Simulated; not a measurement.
Field-gradient calculation of VB₁₇N₁₈ (part 1 of 2)

- system: VB₁₇N₁₈ (defect cell, 36 atoms in the cell)
- method: DFT, PBE, plane waves, PAW, spin-polarised

Figures and captions count atoms from 1; the log counts them from 0 in places.

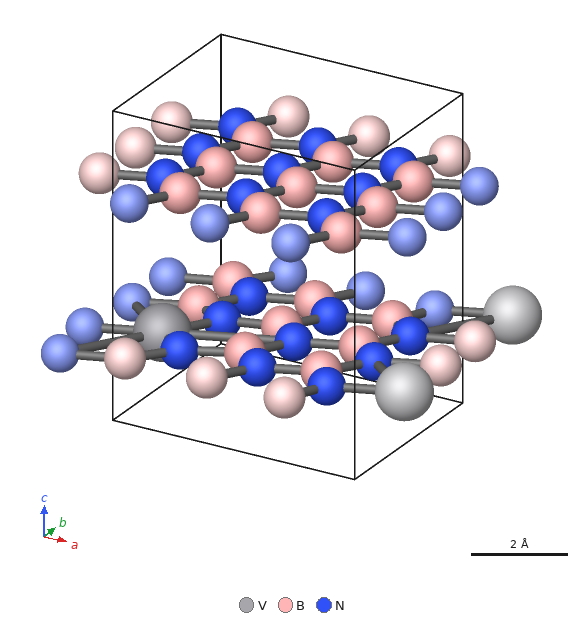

The input geometry (ball-and-stick view of the cell of the calculation, seen slightly off an axis; neighbours outside the cell are drawn fainter).

**Key numbers**

```tsv
quantity	value
outcome	converged
electrons treated	154
free energy	−12511.7573 eV
Fermi energy	8.557 eV
net moment of the cell	2.00 μB
integrated absolute moment	2.30 μB
pressure	18.22 GPa
field gradient V_zz (10²¹ V/m²)	V 11.01, B 2.65, B 2.64, B 2.70, B 2.70, B 2.83, B 2.65, B 2.75 (the first 8 of 36 sites)
largest force (length of the vector)	0.009 eV/Å
hardware	4 threads of Arm Neoverse V2, 24 GiB of memory available, shared host
wall time	70 s (CPU time 4.5 min)
peak memory	1.5 GiB
```

Settings chosen away from the usual ones: crystal.symmetry = {"detect": false}, scf.eigensolver.kind = "davidson", scf.mixing.preconditioner = "resta".

**The input**
```yaml
crystal:
  lattice:
    - [7.49472, 0.0, 0.0]
    - [-3.74736, 6.4906179144, 0.0]
    - [0.0, 0.0, 6.6357]
  atoms:
    - { symbol: V, position: [0.1073806636, 0.2204242471, 0.25], spin: 2.0 }
    - { symbol: B, position: [0.1055880236, 0.5614170608, 0.25] }
    - { symbol: B, position: [0.1055930703, 0.8774550645, 0.25] }
    - { symbol: B, position: [0.4483071806, 0.2198971431, 0.25] }
    - { symbol: B, position: [0.4483823134, 0.5616629946, 0.25] }
    - { symbol: B, position: [0.4393859524, 0.886296184, 0.25] }
    - { symbol: B, position: [0.7646165747, 0.219868569, 0.25] }
    - { symbol: B, position: [0.772770023, 0.5529869268, 0.25] }
    - { symbol: B, position: [0.7646482591, 0.8779562425, 0.25] }
    - { symbol: B, position: [0.2281862464, 0.1141825722, 0.75] }
    - { symbol: B, position: [0.2281882887, 0.4478920226, 0.75] }
    - { symbol: B, position: [0.2280464583, 0.7809666967, 0.75] }
    - { symbol: B, position: [0.5614157006, 0.1142897483, 0.75] }
    - { symbol: B, position: [0.5613985332, 0.4476407418, 0.75] }
    - { symbol: B, position: [0.5614209566, 0.7810124312, 0.75] }
    - { symbol: B, position: [0.8945455808, 0.1142150342, 0.75] }
    - { symbol: B, position: [0.8947132808, 0.4476236469, 0.75] }
    - { symbol: B, position: [0.8947141482, 0.7809750806, 0.75] }
    - { symbol: "N", position: [0.1170334254, 0.2254607339, 0.75] }
    - { symbol: "N", position: [0.1169273224, 0.5587483732, 0.75] }
    - { symbol: "N", position: [0.1169274485, 0.8920632634, 0.75] }
    - { symbol: "N", position: [0.45031022, 0.2254116989, 0.75] }
    - { symbol: "N", position: [0.4503120628, 0.5587824531, 0.75] }
    - { symbol: "N", position: [0.4502649669, 0.8920727449, 0.75] }
    - { symbol: "N", position: [0.7836135627, 0.2254150042, 0.75] }
    - { symbol: "N", position: [0.7836000865, 0.5587409689, 0.75] }
    - { symbol: "N", position: [0.7836178592, 0.89208423, 0.75] }
    - { symbol: "N", position: [0.2370331956, 0.0885440599, 0.25] }
    - { symbol: "N", position: [0.23712135, 0.4818548683, 0.25] }
    - { symbol: "N", position: [0.2180567214, 0.7756570908, 0.25] }
    - { symbol: "N", position: [0.550262704, 0.1076506804, 0.25] }
    - { symbol: "N", position: [0.5513147656, 0.44225479, 0.25] }
    - { symbol: "N", position: [0.5502906938, 0.7758467167, 0.25] }
    - { symbol: "N", position: [0.8450853474, 0.0891370964, 0.25] }
    - { symbol: "N", position: [0.8833908798, 0.4422323493, 0.25] }
    - { symbol: "N", position: [0.8833943872, 0.7743536197, 0.25] }
  symmetry: { detect: false }
magnetization:
  spin_polarized: true
kpoints:
  mp_grid: { grid: [3, 3, 3] }
scf:
  occupations: { method: fermi_dirac, width: 0.01 }
  eigensolver: { kind: davidson }
  mixing: { preconditioner: resta }
hamiltonian:
  xc: pbe
  pseudopotentials: { kind: paw }
output:
  forces: true
  stress: true
  populations: true
  efg:
    quadrupole_moments_barn: { V: -0.052, B: 0.04059, "N": 0.02044 }
    contact_densities: true
```

Launched with:
```bash
dft run input.yaml --threads 4 --pin off --max-ram 8192MiB --backend cpu --events-out ev --progress --plain --runs-dir out
```

**Log**
```
Engine: dft, aarch64-unknown-linux-gnu
Pseudopotentials: kind: paw
Pseudopotential: V, paw, valence charge 13, recommended cutoff 420 eV (normal), V.paw
Pseudopotential: B, paw, valence charge 3, recommended cutoff 420 eV (normal), B.paw
Pseudopotential: N, paw, valence charge 5, recommended cutoff 420 eV (normal), N.paw
Functional definition: PBE
  parameter kappa = 0.804
  parameter beta = 0.06672455060314922
  exchange = pbe_x(kappa = kappa, mu = beta*pi^2/3)
  correlation = pbe_c(beta = beta)
Crystal: 36 atoms, lattice volume = 322.796 Å³
Basis set: ecut = 420 eV, 6335 PW (Γ), exchange–correlation on 108×108×90 points (8 copies of the dense FFT grid, shifted against one another)
Bands: 114, of which v1, the nominal top of the filled ones, is band 77 counted from 1 (76 counted from 0)
Symmetry: 1 space group operations
k-points: 14 of 27 (time reversal used)
Non-local potential: V, projectors of the file, l = 0: 3, l = 1: 2, l = 2: 3, l = 3: 1
Non-local potential: B, projectors of the file, l = 0: 2, l = 1: 2, l = 2: 1
Non-local potential: N, projectors of the file, l = 0: 2, l = 1: 2, l = 2: 1
PAW form: soft (Blöchl's): semilocal exchange-correlation on the pseudo side does not see the compensation charge
PAW one-centre angular grid: V, 590 points (default); XC on 64 Gauss nodes
PAW one-centre angular grid: B, 110 points (default); XC on 64 Gauss nodes
PAW one-centre angular grid: N, 110 points (default); XC on 64 Gauss nodes
Initial density: superposition of atomic densities (chi_scale 0.1, normalization cell, long waves kept (reshape's long-wave potential 0.21 eV rms))
Starting moments: Σ|m| = 2 μB on 1 of 36 sites
Initial wavefunctions: pseudopotential atomic-orbital guess
Functional: x = pbe(κ = 0.804, μ = 0.2195149727645171), c = pbe(β = 0.06672455060314922)
iter 1 solved again at ethr=5.05e-2 eV; its pass at ethr=1.00e-1 eV (dr2=7.78e1 eV) is discarded
SCF iter   1: F=—  HF=-12537.260988 eV  |F-HF|=—  |Δ(HF+E_count)|=         —  Δρ=7.74e-2 (↑7.73e-2 ↓7.74e-2)  dr2=7.78e1  dr2_m=2.33e-1  M=2.000 μB ∫|m|=2.127 μB  β_m=0.30  ethr=5.05e-2  ⟨swp⟩=2.5  Hψ=17591  notcnv=0
Mixer restart at iter 1: flushing history
preconditioner: resta → Resta (q_TF=auto, 2.412 Å⁻¹)  ε∞=3.4, the Penn estimate 3.365139705916345  [insulator: Δε(μ)=0.082 eV  Ē_g=16.238 eV  σ=0.010 eV  W_gap=0.53  ℏωp=25.0 eV]
spin=Collinear: Resta preconditioning applied to the charge; magnetization (m = ρ↑ − ρ↓) channel mixes plain (no charge-response kernel on spin).
SCF iter   2: F=—  HF=-12519.838106 eV  |F-HF|=—  |Δ(HF+E_count)|=    1.74e1  Δρ=4.63e-2 (↑4.52e-2 ↓4.63e-2)  dr2=2.84e1  dr2_m=1.11e-1  M=2.000 μB ∫|m|=2.168 μB  β_m=0.50  ethr=5.05e-2  ⟨swp⟩=2.0  Hψ=6384  notcnv=0
iter 3 solved again at ethr=1.30e-3 eV; its pass at ethr=1.85e-2 eV (dr2=2.00e0 eV) is discarded
SCF iter   3: F=—  HF=-12512.363097 eV  |F-HF|=—  |Δ(HF+E_count)|=    7.48e0  Δρ=1.58e-2 (↑1.58e-2 ↓1.46e-2)  dr2=2.16e0  dr2_m=7.56e-2  M=2.000 μB ∫|m|=2.225 μB  β_m=0.70  ethr=1.30e-3  ⟨swp⟩=4.8  Hψ=15318  notcnv=0  defer=16
SCF iter   4: F=—  HF=-12511.809067 eV  |F-HF|=—  |Δ(HF+E_count)|=   5.54e-1  Δρ=6.64e-3 (↑6.64e-3 ↓3.95e-3)  dr2=4.93e-1  dr2_m=9.27e-3  M=2.000 μB ∫|m|=2.289 μB  β_m=0.62  ethr=1.30e-3  ⟨swp⟩=6.8  Hψ=9136  notcnv=0  defer=30
SCF iter   5: F=—  HF=-12511.737979 eV  |F-HF|=—  |Δ(HF+E_count)|=   7.11e-2  Δρ=2.48e-3 (↑2.48e-3 ↓2.04e-3)  dr2=5.61e-2  dr2_m=1.09e-3  M=2.000 μB ∫|m|=2.278 μB  β_m=0.79  ethr=3.20e-4  ⟨swp⟩=6.8  Hψ=8392  notcnv=0  defer=14
SCF iter   6: F=—  HF=-12511.754975 eV  |F-HF|=—  |Δ(HF+E_count)|=   1.70e-2  Δρ=1.05e-3 (↑1.05e-3 ↓9.59e-4)  dr2=1.14e-2  dr2_m=8.29e-5  M=2.000 μB ∫|m|=2.290 μB  β_m=0.78  ethr=3.64e-5  ⟨swp⟩=6.8  Hψ=10083  notcnv=0  defer=13
SCF iter   7: F=—  HF=-12511.756947 eV  |F-HF|=—  |Δ(HF+E_count)|=   1.97e-3  Δρ=4.25e-4 (↑4.25e-4 ↓3.87e-4)  dr2=1.94e-3  dr2_m=4.43e-6  M=2.000 μB ∫|m|=2.294 μB  β_m=0.89  ethr=7.40e-6  ⟨swp⟩=6.6  Hψ=8217  notcnv=0  defer=15
SCF iter   8: F=—  HF=-12511.757058 eV  |F-HF|=—  |Δ(HF+E_count)|=   1.11e-4  Δρ=1.52e-4 (↑1.52e-4 ↓1.43e-4)  dr2=2.56e-4  dr2_m=1.51e-6  M=2.000 μB ∫|m|=2.296 μB  β_m=0.79  ethr=1.26e-6  ⟨swp⟩=5.1  Hψ=8241  notcnv=0  defer=10
SCF iter   9: F=—  HF=-12511.757049 eV  |F-HF|=—  |Δ(HF+E_count)|=   9.29e-6  Δρ=6.67e-5 (↑6.67e-5 ↓2.76e-5)  dr2=2.50e-5  dr2_m=1.98e-6  M=2.000 μB ∫|m|=2.296 μB  β_m=0.88  ethr=1.66e-7  ⟨swp⟩=3.6  Hψ=6513  notcnv=0  defer=8
SCF iter  10: F=—  HF=-12511.757314 eV  |F-HF|=—  |Δ(HF+E_count)|=   2.65e-4  Δρ=1.45e-5 (↑1.45e-5 ↓1.23e-5)  dr2=1.65e-6  dr2_m=8.07e-8  M=2.000 μB ∫|m|=2.296 μB  β_m=0.89  ethr=1.63e-8  ⟨swp⟩=4.1  Hψ=6517  notcnv=0  defer=4
SCF iter  11: F=—  HF=-12511.757314 eV  |F-HF|=—  |Δ(HF+E_count)|=   1.83e-7  Δρ=6.11e-6 (↑6.11e-6 ↓4.18e-6)  dr2=2.61e-7  dr2_m=1.33e-8  M=2.000 μB ∫|m|=2.296 μB  β_m=0.85  ethr=1.07e-9  ⟨swp⟩=3.1  Hψ=6713  notcnv=0  defer=3
SCF iter  12: F=—  HF=-12511.757314 eV  |F-HF|=—  |Δ(HF+E_count)|=   1.24e-8  Δρ=3.43e-6 (↑3.43e-6 ↓1.53e-6)  dr2=4.42e-8  dr2_m=6.90e-9  M=2.000 μB ∫|m|=2.296 μB  β_m=0.93  ethr=1.69e-10  ⟨swp⟩=3.1  Hψ=6695  notcnv=0  defer=3
SCF iter  13: F=-12511.757314 eV  HF=-12511.757314 eV  |F-HF|=7.10e-9  |Δ(HF+E_count)|=   2.02e-8  Δρ=2.47e-6 (↑2.47e-6 ↓7.86e-7)  dr2=1.69e-8  dr2_m=4.04e-9  M=2.000 μB ∫|m|=2.296 μB  ethr=2.87e-11  ⟨swp⟩=4.1  Hψ=7126  notcnv=0  defer=3
SCF 1 converged in 13 iterations: F = -12511.757314 eV  dr2 = 1.69e-8
  Residual-converged pass: ⟨swp⟩=2.0  Hψ=4325  notcnv=0  max |occ|·‖R‖ = 6.3e-6 eV (tolerance 6.7e-6 eV)  dr2=1.72e-8  dr2_m=4.04e-9  dr2_onsite=6.59e-9  max |Δocc| = 2.1e-12
  greatest PAW one-centre occupation: 1.000 electrons in one spin orbital (limit 2), on the V atom at site 0 (counted from 0), in its partial waves of l = 0
```

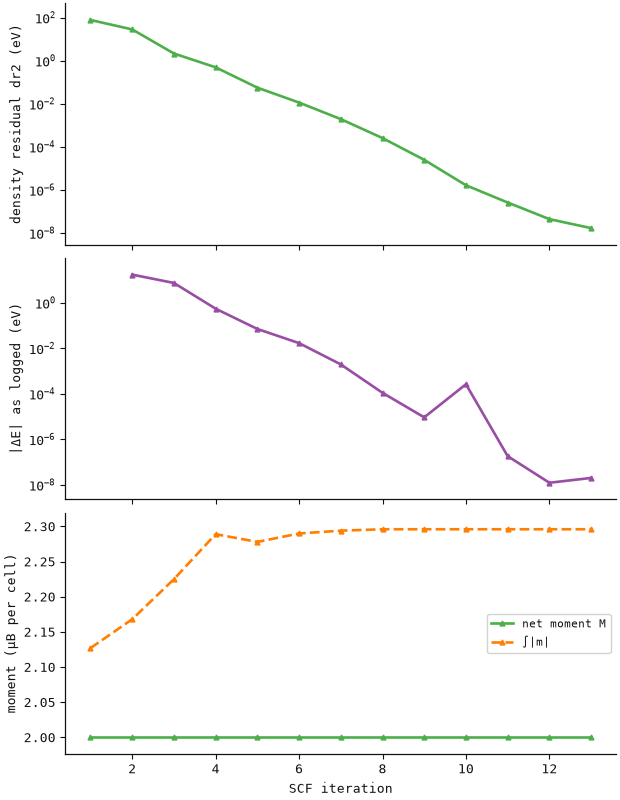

Convergence of the self-consistent field: density residual dr2, size of the energy change and magnetic moment against the SCF iteration. The residual falls at every step. The net moment stays at 2.0 μB per cell.

```
the search or the solves at the SCF's close seem to have found levels that the self-consistency loop had missed (the run counts 1). By its estimate they hold under 1e-12 electrons; where the run keeps them, the occupations were computed again with them
SCF converged after 13 iterations
Magnetization: 2.0000 μB (78.0000 up, 76.0000 down)
Absolute magnetization: 2.2959 μB (∫|ρ↑−ρ↓|, with the PAW one-centre terms)
Spin contamination: 0.0170 ħ² per cell (⟨S²⟩ above its minimum at these occupations)
Per-site moments (μB) at R_I (Å): [(0.9336755968510768, 0.6999555731184661), (0.011112513160681564, 0.5708639246124418), (0.011370899240869977, 0.5708075679117873), (0.009086894681899002, 0.5712204467943541), (0.009101924888867057, 0.5712317422759443), (0.0021238381374022474, 0.5925824373229169), (0.011181529488828569, 0.5707760536830345), (0.0017566064287011767, 0.5926827598686922), (0.01145290298036088, 0.570733877199683), (0.0005353344651837542, 0.5946980891801331), (0.0005190568494041227, 0.5946927663080609), (0.00020732755912784384, 0.5949555166982097), (0.00024105004052959485, 0.5949080930752965), (-7.801862664675286e-5, 0.5949179702555051), (0.00023421901816261708, 0.5949055242687518), (0.0005923476437532608, 0.5947287003649863), (-6.585886590212271e-5, 0.5949369514505014), (-6.338421968239489e-5, 0.594928372473822), (0.022317243801572118, 0.5955322714319401), (0.0007218829023065292, 0.5946927663080609), (0.0007292143138082471, 0.5946980891801331), (0.0005823831564429964, 0.5947104844074856), (0.0005877023524004852, 0.5947099620153714), (-0.00037688955103716597, 0.5949574802560202), (0.0008236777512454814, 0.5947318620174711), (0.0001468879302953107, 0.5949179702555051), (0.0008363345464471114, 0.5947287003649863), (-0.028803315038720634, 0.5708075679117873), (-0.028993317486138794, 0.5708639246124418), (-0.006308943883991437, 0.5738402465489171), (-0.006570673167687507, 0.5737206676936262), (-0.001286295587863542, 0.5929198527824977), (-0.006589116236609884, 0.5736750574543344), (-0.027695138380148157, 0.570733877199683), (-0.0018161062349538743, 0.5927061718994997), (-0.0018843040346884703, 0.5926827598686922)]
Free energy (F): -12511.757314 eV
Harris-Foulkes:  -12511.757314 eV  (|F-HF|=7.10e-9)
Internal energy: -12511.754976 eV  (E = F + TS)
E sigma→0 (E₀):  -12511.756145 eV
Entropy (-TS):   -0.002338 eV (-0.065 meV/atom)
Fermi energy:    8.556901 eV
--- Per-component energies (eV) ---
  E_band       = -532.656612
  E_kinetic    = 3633.374478
  E_local      = -8003.954031  (includes V_loc(G=0)·N_el)
  E_nonlocal   = 996.314373
  E_hartree    = 2828.226649
  E_xc         = -1767.486909
  E_vxc        = -2198.860972  (∫ρ·V_xc dr)
  E_paw        = -4764.394856  (= ΣΔE_a)
  E_vpaw       = -615.983667  (= ΣTr[D̂ρ^β])
  E_aug_tail   = 0.002087  (compensation charges beyond the density's cutoff)
  E_ewald      = -5433.836766
  E_smearing   = -0.002338  (= −TS)
  E_closure    = 0.000000  (closes the sum)
  Σ components = -12511.757314   (vs F -12511.757314, Δ=0.00e0)
--- Forces (eV/Å), atoms counted from 1 ---
  atom   1  V     -0.00429482    -0.00465421     0.00000059
  atom   2  B     -0.00147830     0.00287688    -0.00000011
  atom   3  B      0.00094074    -0.00255136    -0.00000011
  atom   4  B      0.00563022     0.00726765    -0.00000012
  atom   5  B      0.00779874     0.00178697    -0.00000012
  atom   6  B     -0.00192401    -0.00051883    -0.00000007
  atom   7  B      0.00358276     0.00255311    -0.00000011
  atom   8  B     -0.00201639    -0.00105284    -0.00000005
  atom   9  B      0.00325070     0.00310924    -0.00000011
  atom  10  B     -0.00018936    -0.00118752     0.00000013
  atom  11  B     -0.00067000    -0.00047831     0.00000012
  atom  12  B     -0.00097008    -0.00050752     0.00000005
  atom  13  B     -0.00020452    -0.00045227     0.00000005
  atom  14  B     -0.00101789    -0.00090159     0.00000003
  atom  15  B     -0.00053201    -0.00032668     0.00000004
  atom  16  B     -0.00306504    -0.00182135     0.00000014
  atom  17  B      0.00040298    -0.00120700     0.00000002
  atom  18  B     -0.00015108     0.00068629     0.00000003
  atom  19  N     -0.00135268    -0.00063426     0.00000067
  atom  20  N     -0.00186891    -0.00064015     0.00000025
  atom  21  N     -0.00159770    -0.00094410     0.00000027
  atom  22  N     -0.00073653    -0.00130470     0.00000022
  atom  23  N     -0.00145007     0.00018177     0.00000022
  atom  24  N     -0.00127386    -0.00056648     0.00000024
  atom  25  N     -0.00139370    -0.00100035     0.00000026
  atom  26  N     -0.00208248    -0.00108241     0.00000025
  atom  27  N     -0.00180533    -0.00077018     0.00000025
  atom  28  N     -0.00216808    -0.00044926    -0.00000023
  atom  29  N     -0.00141088    -0.00166573    -0.00000025
  atom  30  N     -0.00045142     0.00054914    -0.00000030
  atom  31  N      0.00047658     0.00153638    -0.00000029
  atom  32  N      0.00133350     0.00072225    -0.00000019
  atom  33  N      0.00341093    -0.00084810    -0.00000028
  atom  34  N      0.00395349     0.00206132    -0.00000025
  atom  35  N      0.00153743     0.00147793    -0.00000020
  atom  36  N      0.00181393     0.00085573    -0.00000017
  max |Σ_I F_I| component: 9.95e-5 eV/Å
--- Stress (GPa, compression-positive) ---
       25.598033      -0.038264      -0.000000
       -0.038264      25.651867       0.000000
       -0.000000       0.000000       3.395441
  P = ⅓ Tr σ = 18.2151 GPa (182.151 kbar)
```
